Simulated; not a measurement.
# Magnetic order in a calculation of FeO

FeO, triclinic, space group P1 (No. 1). Collinear spins, LDA+U. Arrows show the moments; their direction in space is only a way to draw them. Other atoms are drawn small. Thin lines mark a cell that repeats in the calculation.

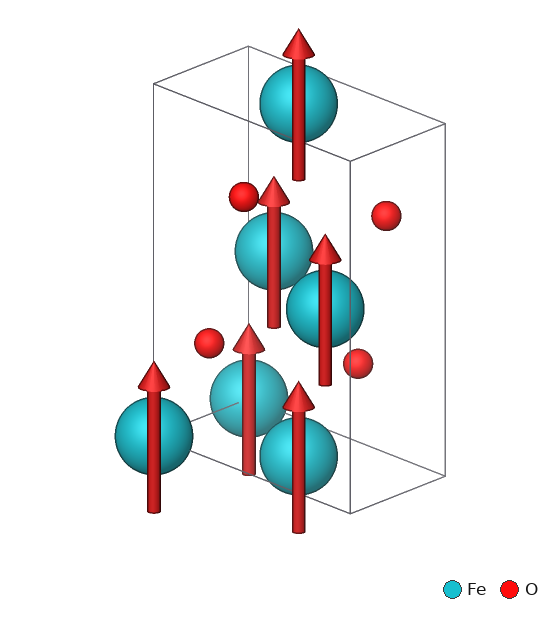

The Fe atoms carry 3.42 to 3.47 μB each, as the program attributes them to the atoms. Weaker moments, up to 0.20 μB on O, have no arrow. All Fe moments point the same way: the order is ferromagnetic. Whether this order is the lowest in energy takes runs of other orders to tell.

Measured cost: 51 s on 8 threads of Intel Xeon Platinum 8223CL at 3.00GHz (Skylake/Cascade Lake), shared host (SCF, LDA+U, spin-polarised, FeO, 8 atoms, k-mesh 10×6×6, cutoff 420 eV).
